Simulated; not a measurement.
# Sn_Si (−1) in a 54-atom cell of SiC (F-43m)

How does the lattice of SiC (F-43m) respond to Sn_Si at charge −1, and which states lie at the filling edge? The model is a cell of 54 host atoms with 1 Si taken out and 1 Sn put in.

Program: an electronic-structure code. Level of theory: plane-wave PAW DFT, r2SCAN; relaxation and single points of a defect supercell at fixed charge in a uniform background. Results are calculated unless marked as measured.

## (1) Set-up

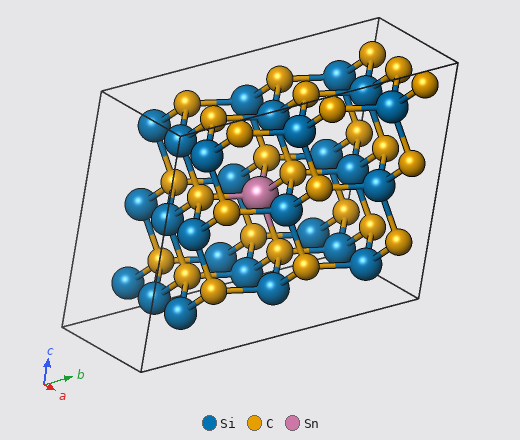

Start, viewed slightly off an axis; silicon blue, carbon orange, tin pink.

The cell holds 54 atoms: 26 Si, 27 C and 1 Sn. Its edges and angles: a = 9.242 Å, b = 9.242 Å, c = 9.242 Å, α = 60.0°, β = 60.0°, γ = 60.0°. It derives from SiC (space group F-43m). Nearest the centre at fractional (0.333, 0.667, 0.667): Sn35 at 0.00 Å, C30 at 1.89 Å, C34 at 1.89 Å, C36 at 1.89 Å, C18 at 1.89 Å, Si25 at 3.08 Å, Si23 at 3.08 Å, Si13 at 3.08 Å. The cell carries charge −1.

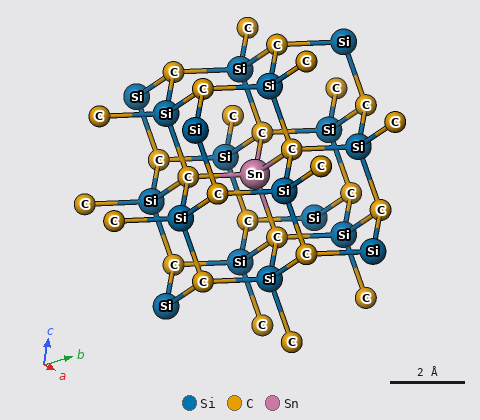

The atoms within 5 Å of the centre.

Known beforehand: the electronic dielectric constant, 7.06, and the static one, 10.43, computed on the host (DFPT, PBEsol, on the r2SCAN cell), and a cell off the functional's own equilibrium shifts the ionic part.

The cell's shortest repeat is 9.2 Å.

The run is spin-polarised, with the moment locked to 1 μB.

## (2) Geometry, r2SCAN

Random displacements of about 0.05 Å break the site symmetry at the start, so that the relaxation can reach a distorted minimum if there is one. Forces are taken on a 2×2×2 shifted mesh. The cell holds 1 electron more than the neutral one, with a uniform background that keeps it neutral on the whole. The electron count is odd, so at least one spin is unpaired; this run locks the moment at 1 μB.

The input, qm1_M1.relax/input.yaml:

```yaml
crystal:
  lattice:
    - [0.0, 6.53488873, 6.53488873]
    - [6.53488873, 0.0, 6.53488873]
    - [6.53488873, 6.53488873, 0.0]
  atoms:
    - { symbol: Si, position: [0.0, 0.0, 0.0] }
    - { symbol: C, position: [0.08333333, 0.08333333, 0.08333333] }
    - { symbol: Si, position: [0.0, 0.0, 0.33333333] }
    - { symbol: C, position: [0.08333333, 0.08333333, 0.41666667] }
    - { symbol: Si, position: [0.0, 0.0, 0.66666667] }
    - { symbol: C, position: [0.08333333, 0.08333333, 0.75] }
    - { symbol: Si, position: [0.0, 0.33333333, 0.0] }
    - { symbol: C, position: [0.08333333, 0.41666667, 0.08333333] }
    - { symbol: Si, position: [0.0, 0.33333333, 0.33333333] }
    - { symbol: C, position: [0.08333333, 0.41666667, 0.41666667] }
    - { symbol: Si, position: [0.0, 0.33333333, 0.66666667] }
    - { symbol: C, position: [0.08333333, 0.41666667, 0.75] }
    - { symbol: Si, position: [0.0, 0.66666667, 0.0] }
    - { symbol: C, position: [0.08333333, 0.75, 0.08333333] }
    - { symbol: Si, position: [0.0, 0.66666667, 0.33333333] }
    - { symbol: C, position: [0.08333333, 0.75, 0.41666667] }
    - { symbol: Si, position: [0.0, 0.66666667, 0.66666667] }
    - { symbol: C, position: [0.08333333, 0.75, 0.75] }
    - { symbol: Si, position: [0.33333333, 0.0, 0.0] }
    - { symbol: C, position: [0.41666667, 0.08333333, 0.08333333] }
    - { symbol: Si, position: [0.33333333, 0.0, 0.33333333] }
    - { symbol: C, position: [0.41666667, 0.08333333, 0.41666667] }
    - { symbol: Si, position: [0.33333333, 0.0, 0.66666667] }
    - { symbol: C, position: [0.41666667, 0.08333333, 0.75] }
    - { symbol: Si, position: [0.33333333, 0.33333333, 0.0] }
    - { symbol: C, position: [0.41666667, 0.41666667, 0.08333333] }
    - { symbol: Si, position: [0.33333333, 0.33333333, 0.33333333] }
    - { symbol: C, position: [0.41666667, 0.41666667, 0.41666667] }
    - { symbol: Si, position: [0.33333333, 0.33333333, 0.66666667] }
    - { symbol: C, position: [0.41666667, 0.41666667, 0.75] }
    - { symbol: Si, position: [0.33333333, 0.66666667, 0.0] }
    - { symbol: C, position: [0.41666667, 0.75, 0.08333333] }
    - { symbol: Si, position: [0.33333333, 0.66666667, 0.33333333] }
    - { symbol: C, position: [0.41666667, 0.75, 0.41666667] }
    - { symbol: Sn, position: [0.33333333, 0.66666667, 0.66666667] }
    - { symbol: C, position: [0.41666667, 0.75, 0.75] }
    - { symbol: Si, position: [0.66666667, 0.0, 0.0] }
    - { symbol: C, position: [0.75, 0.08333333, 0.08333333] }
    - { symbol: Si, position: [0.66666667, 0.0, 0.33333333] }
    - { symbol: C, position: [0.75, 0.08333333, 0.41666667] }
    - { symbol: Si, position: [0.66666667, 0.0, 0.66666667] }
    - { symbol: C, position: [0.75, 0.08333333, 0.75] }
    - { symbol: Si, position: [0.66666667, 0.33333333, 0.0] }
    - { symbol: C, position: [0.75, 0.41666667, 0.08333333] }
    - { symbol: Si, position: [0.66666667, 0.33333333, 0.33333333] }
    - { symbol: C, position: [0.75, 0.41666667, 0.41666667] }
    - { symbol: Si, position: [0.66666667, 0.33333333, 0.66666667] }
    - { symbol: C, position: [0.75, 0.41666667, 0.75] }
    - { symbol: Si, position: [0.66666667, 0.66666667, 0.0] }
    - { symbol: C, position: [0.75, 0.75, 0.08333333] }
    - { symbol: Si, position: [0.66666667, 0.66666667, 0.33333333] }
    - { symbol: C, position: [0.75, 0.75, 0.41666667] }
    - { symbol: Si, position: [0.66666667, 0.66666667, 0.66666667] }
    - { symbol: C, position: [0.75, 0.75, 0.75] }
  host:
    repeats: [3, 3, 3]
    atoms:
      - { symbol: Si, position: [0.0, 0.0, 0.0] }
      - { symbol: C, position: [0.25, 0.25, 0.25] }
total_charge: -1
basis:
  ecutwfc: 500
  xc_grid: 2
hamiltonian:
  xc: r2scan
  pseudopotentials: { kind: paw, paw: { folder: soft_1 } }
kpoints:
  mp_grid: { grid: [2, 2, 2], shift: [0.5, 0.5, 0.5] }
magnetization:
  spin_polarized: true
  initial_magnetization: 1
  spin_locking: { lock_magnetization: hard }
scf:
  occupations: { method: fixed }
  max_iter: 80
output:
  forces: true
  charged_corrections:
    epsilon: 7.06
    static_epsilon: 10.43
    defect_position: [0.333333, 0.666667, 0.666667]
relax:
  f_tol: 0.02
  max_steps: 80
  random_displacement: { amplitude: 0.05, seed: 3200 }
checkpoint:
  write: "../qm1_M1.relax.run"
  compress: false
  write_wavefunctions: true
  write_every: 100000
```

Launch:

```
dft run input.yaml --threads 4 --pin off --max-ram 7536MiB --backend cpu --events-out ev --progress --plain --runs-dir out
```

Numbers of over 12 decimals in the logs are rounded to 6 here.

What it wrote:

```text
[... repeated set-up lines and file paths are left out, and long positions are rounded to six places ...]
Warning: This run holds its total moment fixed (magnetization.spin_locking.lock_magnetization: hard) and mixes its density by anderson or broyden (scf.mixing.algorithm, typed or taken by auto). [...]
Engine: dft, aarch64-unknown-linux-gnu
Pseudopotentials: kind: paw
Pseudopotential: Si, paw, valence charge 4, recommended cutoff 500 eV (meta_gga), soft_1/Si.paw
Pseudopotential: C, paw, valence charge 4, recommended cutoff 500 eV (meta_gga), soft_1/C.paw
Pseudopotential: Sn, paw, valence charge 14, recommended cutoff 500 eV (meta_gga), soft_1/Sn.paw
Functional definition: r2SCAN
  parameter k0 = 0.174
  parameter k1 = 0.065
  parameter a1 = 4.9479
  exchange = r2scan_x(k0 = k0, k1 = k1, a1 = a1)
  correlation = r2scan_c
Crystal: 54 atoms, lattice volume = 558.142 Å³
Basis set: ecut = 500 eV, 14163 PW (Γ), exchange–correlation on 144×144×144 points (8 copies of the dense FFT grid, shifted against one another)
Bands: 168, of which v1, the nominal top of the filled ones, is band 114 counted from 1 (113 counted from 0)
Symmetry: 1 space group operations
k-points: 4 of 8 (time reversal used)
Non-local potential: Si, projectors of the file, l = 0: 2, l = 1: 2, l = 2: 1
Non-local potential: C, projectors of the file, l = 0: 2, l = 1: 2, l = 2: 1
Non-local potential: Sn, projectors of the file, l = 0: 2, l = 1: 2, l = 2: 2, l = 3: 1
PAW form: soft (Blöchl's): semilocal exchange-correlation on the pseudo side does not see the compensation charge
PAW frozen core: Si, regenerated for the run's functional (the file was generated under x = pbe(κ = 0.804, μ = 0.219515), c = pbe(β = 0.066725))
PAW frozen core: C, regenerated for the run's functional (the file was generated under x = pbe(κ = 0.804, μ = 0.219515), c = pbe(β = 0.066725))
PAW frozen core: Sn, regenerated for the run's functional (the file was generated under x = pbe(κ = 0.804, μ = 0.219515), c = pbe(β = 0.066725))
PAW one-centre angular grid: Si, 302 points (default); XC on 160 Gauss nodes
PAW one-centre angular grid: C, 302 points (default); XC on 219 of its mesh's 2255 points in the sphere
PAW one-centre angular grid: Sn, 590 points (default); XC on 160 Gauss nodes
Initial density: superposition of atomic densities (chi_scale 0.1, normalization cell)
Starting moments: Σ|m| = 1 μB on 54 of 54 sites
Initial wavefunctions: pseudopotential atomic-orbital guess
Functional: x = r2scan, c = r2scan; τ floored in thin density (d = 2e-4 eV/Å³)
SCF iter   1: F=—  HF=-29482.595566 eV  |F-HF|=—  |Δ(HF+E_count)|=         —  Δρ=7.27e-2 (↑7.15e-2 ↓7.27e-2)  dr2=1.44e2  dr2_τ=3.88e0  dr2_m=4.48e-3  M=1.000 μB ∫|m|=1.000 μB  β_m=1.20  ethr=3.10e-3  ⟨swp⟩=5.0  Hψ=4662  notcnv=0  defer=414
preconditioner: auto → Resta (q_TF=auto, 2.348 Å⁻¹)  ε∞=3.8  [insulator: Δε(μ)=0.110 eV  Ē_g=14.264 eV  n_scr=112 (ndim 8)  ℏωp=23.7 eV  f_vac=0.000  ε∞_Penn≈3.8]
spin=Collinear: Resta preconditioning applied to the charge; magnetization (m = ρ↑ − ρ↓) channel mixes plain (no charge-response kernel on spin).
SCF iter   2: F=—  HF=-29454.365295 eV  |F-HF|=—  |Δ(HF+E_count)|=    2.82e1  Δρ=4.20e-2 (↑4.19e-2 ↓4.20e-2)  dr2=4.70e1  dr2_τ=1.93e-1  dr2_m=7.78e-5  M=1.000 μB ∫|m|=1.017 μB  β_m=1.20  ethr=3.10e-3  ⟨swp⟩=3.0  Hψ=2339  notcnv=0  defer=413  κ⁻¹=1.0e0(r=1)
SCF iter   3: F=—  HF=-29445.351134 eV  |F-HF|=—  |Δ(HF+E_count)|=    9.01e0  Δρ=1.57e-2 (↑1.57e-2 ↓1.57e-2)  dr2=3.81e0  dr2_τ=1.73e-2  dr2_m=4.08e-5  M=1.000 μB ∫|m|=1.049 μB  β_m=1.20  ethr=3.10e-3  ⟨swp⟩=3.0  Hψ=2108  notcnv=0  defer=416  κ⁻¹=6.2e-2(r=2)
SCF iter   4: F=—  HF=-29445.718331 eV  |F-HF|=—  |Δ(HF+E_count)|=   3.67e-1  Δρ=1.04e-2 (↑1.04e-2 ↓1.04e-2)  dr2=1.35e0  dr2_τ=7.44e-3  dr2_m=1.25e-5  M=1.000 μB ∫|m|=1.044 μB  β_m=1.20  ethr=1.68e-3  ⟨swp⟩=2.8  Hψ=2075  notcnv=0  defer=416  κ⁻¹=3.3e-3(r=3)
SCF iter   5: F=—  HF=-29445.950949 eV  |F-HF|=—  |Δ(HF+E_count)|=   2.33e-1  Δρ=1.14e-3 (↑1.14e-3 ↓1.09e-3)  dr2=1.85e-2  dr2_τ=3.86e-4  dr2_m=4.39e-5  M=1.000 μB ∫|m|=1.034 μB  β_m=1.20  ethr=5.95e-4  ⟨swp⟩=3.0  Hψ=1886  notcnv=0  defer=416  κ⁻¹=6.1e-5(r=4)
SCF iter   6: F=—  HF=-29445.952794 eV  |F-HF|=—  |Δ(HF+E_count)|=   1.85e-3  Δρ=6.68e-4 (↑6.45e-4 ↓6.68e-4)  dr2=6.89e-3  dr2_τ=5.36e-5  dr2_m=9.36e-6  M=1.000 μB ∫|m|=1.037 μB  β_m=1.20  ethr=8.17e-6  ⟨swp⟩=2.0  Hψ=1667  notcnv=0  defer=420  κ⁻¹=3.5e-5(r=5)
SCF iter   7: F=—  HF=-29445.953740 eV  |F-HF|=—  |Δ(HF+E_count)|=   9.46e-4  Δρ=2.46e-4 (↑2.38e-4 ↓2.46e-4)  dr2=9.17e-4  dr2_τ=7.10e-6  dr2_m=1.36e-6  M=1.000 μB ∫|m|=1.037 μB  β_m=1.20  ethr=3.04e-6  ⟨swp⟩=2.0  Hψ=2268  notcnv=0  defer=420  κ⁻¹=3.9e-6(r=6)
SCF iter   8: F=—  HF=-29445.953915 eV  |F-HF|=—  |Δ(HF+E_count)|=   1.75e-4  Δρ=1.39e-4 (↑1.30e-4 ↓1.39e-4)  dr2=3.08e-4  dr2_τ=1.45e-6  dr2_m=9.61e-7  M=1.000 μB ∫|m|=1.037 μB  β_m=1.20  ethr=4.04e-7  ⟨swp⟩=1.2  Hψ=1154  notcnv=0  defer=420  κ⁻¹=1.7e-6(r=7)
SCF iter   9: F=—  HF=-29445.954020 eV  |F-HF|=—  |Δ(HF+E_count)|=   1.04e-4  Δρ=2.74e-5 (↑2.68e-5 ↓2.74e-5)  dr2=1.29e-5  dr2_τ=6.60e-8  dr2_m=2.20e-7  M=1.000 μB ∫|m|=1.036 μB  β_m=1.20  ethr=1.36e-7  ⟨swp⟩=2.0  Hψ=1866  notcnv=0  defer=420  κ⁻¹=9.3e-8(r=8)
SCF iter  10: F=—  HF=-29445.954017 eV  |F-HF|=—  |Δ(HF+E_count)|=   2.53e-6  Δρ=1.76e-5 (↑1.76e-5 ↓1.72e-5)  dr2=5.29e-6  dr2_τ=2.66e-8  dr2_m=2.52e-8  M=1.000 μB ∫|m|=1.036 μB  β_m=1.20  ethr=4.41e-9  ⟨swp⟩=4.0  Hψ=3393  notcnv=0  κ⁻¹=6.0e-8(r=8)
SCF iter  11: F=-29445.954015 eV  HF=-29445.954015 eV  |F-HF|=1.71e-7  |Δ(HF+E_count)|=   2.41e-6  Δρ=5.15e-6 (↑4.73e-6 ↓5.15e-6)  dr2=4.00e-7  dr2_τ=2.51e-9  dr2_m=7.01e-9  M=1.000 μB ∫|m|=1.036 μB  ethr=2.33e-9  ⟨swp⟩=4.0  Hψ=3553  notcnv=0
SCF 1 converged in 11 iterations: F = -29445.954015 eV  dr2 = 4.00e-7
  greatest PAW one-centre occupation: 0.991 electrons in one spin orbital (limit 2), on the Sn atom at site 34 (counted from 0), in its partial waves of l = 2
relax step   1: F+E_penalty+E_count = -29445.95401507 eV  Δ(F+E_penalty+E_count) = +0.000e0 eV  max|allowed force component| = 5.257e0 eV/Å  Δτ_max = 0.0000 Å  (11 SCF iters, dr2 threshold 1.00e-5 eV, accepted)
[... the SCF cycles and remarks between the steps are left out from here to the last step ...]
relax step   2: F+E_penalty+E_count = -29449.68120619 eV  Δ(F+E_penalty+E_count) = -3.727e0 eV  max|allowed force component| = 1.228e0 eV/Å  Δτ_max = 0.1832 Å  (8 SCF iters, dr2 threshold 1.00e-4 eV, accepted)
relax step   3: F+E_penalty+E_count = -29450.26659370 eV  Δ(F+E_penalty+E_count) = -5.854e-1 eV  max|allowed force component| = 1.673e-1 eV/Å  Δτ_max = 0.0438 Å  (6 SCF iters, dr2 threshold 9.43e-5 eV, accepted)
relax step   4: F+E_penalty+E_count = -29450.27240464 eV  Δ(F+E_penalty+E_count) = -5.811e-3 eV  max|allowed force component| = 4.928e-2 eV/Å  Δτ_max = 0.0063 Å  (7 SCF iters, dr2 threshold 1.75e-6 eV, accepted)
SCF iter   1: F=—  HF=-29450.273100 eV  |F-HF|=—  |Δ(HF+E_count)|=         —  Δρ=8.80e-5 (↑8.57e-5 ↓8.80e-5)  dr2=1.72e-4  dr2_τ=3.73e-5  dr2_m=4.96e-7  M=1.000 μB ∫|m|=1.035 μB  β_m=1.20  ethr=1.19e-6  ⟨swp⟩=5.0  Hψ=2632  notcnv=0  defer=419
SCF iter   2: F=—  HF=-29450.273112 eV  |F-HF|=—  |Δ(HF+E_count)|=   1.24e-5  Δρ=6.37e-5 (↑6.35e-5 ↓6.37e-5)  dr2=9.24e-5  dr2_τ=1.19e-7  dr2_m=2.50e-8  M=1.000 μB ∫|m|=1.035 μB  β_m=1.20  ethr=7.57e-8  ⟨swp⟩=2.2  Hψ=1960  notcnv=0  defer=419  κ⁻¹=1.0e0(r=1)
SCF iter   3: F=—  HF=-29450.272877 eV  |F-HF|=—  |Δ(HF+E_count)|=   2.35e-4  Δρ=2.54e-5 (↑2.53e-5 ↓2.54e-5)  dr2=1.25e-5  dr2_τ=4.88e-8  dr2_m=7.09e-9  M=1.000 μB ∫|m|=1.035 μB  β_m=1.20  ethr=4.07e-8  ⟨swp⟩=2.4  Hψ=1660  notcnv=0  defer=386  κ⁻¹=3.2e-1(r=2)
SCF iter   4: F=—  HF=-29450.272877 eV  |F-HF|=—  |Δ(HF+E_count)|=   5.91e-8  Δρ=1.13e-5 (↑1.13e-5 ↓1.13e-5)  dr2=2.27e-6  dr2_τ=9.53e-9  dr2_m=2.19e-9  M=1.000 μB ∫|m|=1.035 μB  β_m=1.20  ethr=5.49e-9  ⟨swp⟩=2.4  Hψ=1682  notcnv=0  defer=386  κ⁻¹=8.6e-3(r=3)
SCF iter   5: F=—  HF=-29450.272878 eV  |F-HF|=—  |Δ(HF+E_count)|=   4.54e-7  Δρ=3.93e-6 (↑3.71e-6 ↓3.93e-6)  dr2=1.97e-7  dr2_τ=1.12e-9  dr2_m=1.37e-9  M=1.000 μB ∫|m|=1.035 μB  β_m=1.20  ethr=9.99e-10  ⟨swp⟩=2.0  Hψ=1715  notcnv=0  defer=386  κ⁻¹=5.3e-4(r=4)
SCF iter   6: F=-29450.272878 eV  HF=-29450.272878 eV  |F-HF|=2.07e-8  |Δ(HF+E_count)|=   6.75e-8  Δρ=2.14e-6 (↑2.14e-6 ↓2.10e-6)  dr2=6.30e-8  dr2_τ=3.01e-10  dr2_m=2.02e-10  M=1.000 μB ∫|m|=1.035 μB  ethr=4.41e-11  ⟨swp⟩=4.0  Hψ=3755  notcnv=0
SCF 5 converged in 6 iterations: F = -29450.272878 eV  dr2 = 6.30e-8
relax step   5: F+E_penalty+E_count = -29450.27287766 eV  Δ(F+E_penalty+E_count) = -4.730e-4 eV  max|allowed force component| = 6.485e-3 eV/Å  Δτ_max = 0.0026 Å  (6 SCF iters, accepted)
NSCF: frozen V_eff on 4 k-points
the band table was solved once a step of the walk had ended and its energy, with any forces and stress, was formed, with the checks that follow a solve (7836 applications of the Hamiltonian). They found nothing against the state; [...]
iter 1 solved again at ethr=2.78e-11 eV; its pass at ethr=3.10e-3 eV (dr2=6.30e-8 eV) is discarded
SCF iter   1: F=—  HF=-29450.272878 eV  |F-HF|=—  |Δ(HF+E_count)|=         —  Δρ=2.14e-6 (↑2.14e-6 ↓2.10e-6)  dr2=6.30e-8  dr2_τ=3.01e-10  dr2_m=2.02e-10  M=1.000 μB ∫|m|=1.035 μB  β_m=1.20  ethr=2.78e-11  ⟨swp⟩=1.0  Hψ=3760  notcnv=0
SCF iter   2: F=-29450.272878 eV  HF=-29450.272878 eV  |F-HF|=1.60e-8  |Δ(HF+E_count)|=   1.04e-8  Δρ=1.56e-6 (↑1.56e-6 ↓1.56e-6)  dr2=3.36e-8  dr2_τ=1.71e-10  dr2_m=5.16e-12  M=1.000 μB ∫|m|=1.035 μB  ethr=2.78e-11  ⟨swp⟩=3.0  Hψ=2786  notcnv=0
SCF 6 converged in 2 iterations: F = -29450.272878 eV  dr2 = 3.36e-8
NSCF: frozen V_eff on 4 k-points
the band table was solved once a step of the walk had ended and its energy, with any forces and stress, was formed, with the checks that follow a solve (4972 applications of the Hamiltonian). They found nothing against the state; [...]
SCF converged after 2 iterations
Stability not checked: this state was not tested for a lower state beside it, because the mixer in use, unlike msr1, does not test its closes by its own steps (another_mixer; see scf.mixing.algorithm and scf.lower_state_search)
Magnetization: 1.0000 μB (114.0000 up, 113.0000 down)
Absolute magnetization: 1.0397 μB (∫|ρ↑−ρ↓|, with the PAW one-centre terms)
Spin contamination: 0.0009 ħ² per cell (⟨S²⟩ above its minimum at these occupations)
Per-site moments (μB) at R_I (Å): [(0.00483533, 0.777852), (0.00172088, 0.777500), (0.00478643, 0.777572), [... 51 left out ...]
Free energy (F): -29450.272878 eV
Harris-Foulkes:  -29450.272878 eV  (|F-HF|=1.60e-8)
Internal energy: -29450.272878 eV  (E = F + TS)
E sigma→0 (E₀):  -29450.272878 eV
Fermi energy:    12.169248 (↑ 12.397898, ↓ 9.660092) eV
--- Per-component energies (eV) ---
  E_band       = 650.284183
  E_kinetic    = 3772.599533
  E_local      = -3913.943804  (includes V_loc(G=0)·N_el)
  E_nonlocal   = 1318.721647
  E_hartree    = 1574.302136
  E_xc         = -2817.181230
  E_vxc        = -3237.201763  (∫ρ·V_xc dr)
  E_paw        = -20618.832193  (= ΣΔE_a)
  E_vpaw       = -590.842971  (= ΣTr[D̂ρ^β])
  E_aug_tail   = 0.000483  (compensation charges beyond the density's cutoff)
  E_vtau       = 152.346426  (kinetic-family band-sum trace: ∫τ·v_τ [+ j·A + Jᵃ·Aᵃ] dr)
  E_ewald      = -8764.018616
  E_core_change = -1.920834  (= ΣΔE_core)
  E_smearing   = -0.000000  (= −TS)
  E_closure    = -0.000000  (closes the sum)
  E_deformation_potential = -18.420381  (in the stress; not in F)
  Σ components = -29450.272878   (vs F -29450.272878, Δ=0.00e0)
--- Forces (eV/Å), atoms counted from 1 ---
  atom   1  Si     0.00079682     0.00074098     0.00016144
  atom   2  C     -0.00435623     0.00251536    -0.00144367
  [... 2 atoms left out ...]
  atom   5  Si     0.00033717     0.00127244     0.00293037
  [... 7 atoms left out ...]
  atom  13  Si     0.00196880     0.00257503     0.00162199
  [... 4 atoms left out ...]
  atom  18  C     -0.00221280    -0.00033821    -0.00113630
  [... 4 atoms left out ...]
  atom  23  Si     0.00025333    -0.00334136     0.00444694
  [... 6 atoms left out ...]
  atom  30  C     -0.00143315     0.00236425    -0.00461308
  atom  31  Si     0.00208059     0.00222299    -0.00177808
  [... 2 atoms left out ...]
  atom  34  C      0.00253001    -0.00074289    -0.00279495
  atom  35  Sn     0.00238934     0.00132733     0.00299128
  atom  36  C     -0.00647794    -0.00421892    -0.00477702
  [... 16 atoms left out ...]
  atom  53  Si     0.00013703     0.00092813    -0.00030685
  [... 1 atom left out ...]
  max |Σ_I F_I| component: 3.17e-3 eV/Å
--- Charged-cell corrections in eV (Makov–Payne, q = -1.000 e, ε = 10.430) ---
  F (periodic)     = -29450.272878  (uncorrected; the corrections below are reported, never added to it)
  E_corr1          = +0.242156  (monopole, q²α_M/2εL)
  F Makov-Payne    = -29450.030721  (F + E_corr1; no measured alignment; for a localised charge, not one spread in a band: unchecked)
  no potential alignment in this run, which stands beside a crystal: run the host's input off dft write-host-input, and read the two finished runs by dft place-levels (neither reads a slab, a wire or a sheet, whose cell leaves a vacuum)
--- Band table (eV; the first three rows and the last of 8) ---
  k-point 0 ↑: bands = ["-11.5484", "-11.5483", "-11.5463", "-11.3532", [... 160 left out ...] "18.2731", "18.5847", "18.7490", "18.7492"]
  k-point 1 ↑: bands = ["-11.5484", "-11.5483", "-11.5463", "-11.3532", [... 160 left out ...] "18.2940", "18.2991", "18.5256", "18.5984"]
  [... further k-points left out ...]
--- Relaxed structure (5 steps of the walk, 5 accepted, 0 SCFs on fresh bases) ---
  F+E_penalty+E_count = -29450.27287766 eV   max|allowed force component| = 6.485e-3 eV/Å
  atoms:
    - { symbol: Si, position: [-0.000184, 0.001264, -0.001014] }
    - { symbol: C, position: [0.083310, 0.084582, 0.082281] }
    [... 2 atoms left out ...]
    - { symbol: Si, position: [-0.004171, 0.004032, 0.666332] }
    [... 7 atoms left out ...]
    - { symbol: Si, position: [-0.004170, 0.668613, 0.001733] }
    [... 4 atoms left out ...]
    - { symbol: C, position: [0.058511, 0.759535, 0.757235] }
    [... 4 atoms left out ...]
    - { symbol: Si, position: [0.333649, 0.004046, 0.666294] }
    [... 6 atoms left out ...]
    - { symbol: C, position: [0.424623, 0.393447, 0.757218] }
    - { symbol: Si, position: [0.333659, 0.668568, 0.001757] }
    [... 2 atoms left out ...]
    - { symbol: C, position: [0.424632, 0.759532, 0.391108] }
    - { symbol: Sn, position: [0.332960, 0.667879, 0.665566] }
    - { symbol: C, position: [0.424566, 0.759476, 0.757181] }
    [... 16 atoms left out ...]
    - { symbol: Si, position: [0.669158, 0.668568, 0.666270] }
    [... 1 atom left out ...]
```

Wall time 5.1 min (4 threads of Arm Neoverse V1, shared host); peak memory 3.4 GiB.

(Continued in part 2 of 2.)

[Logs are printed without paths, hosts, clocks, repeated set-up lines and the standing remarks that a program may print on its own settings, such as how far it seeks lower states.]

[Hosts, paths, dates, database ids (printed as entryN), source tags and the programs' standing remarks are cut or masked in the printed files.]

[A defect's name tells the site on which it was built; relaxed atoms can leave that site.]

[For some hosts the program warned that the k-mesh of the response run may be too coarse for force constants and the static dielectric constant; such warnings are not shown here.]
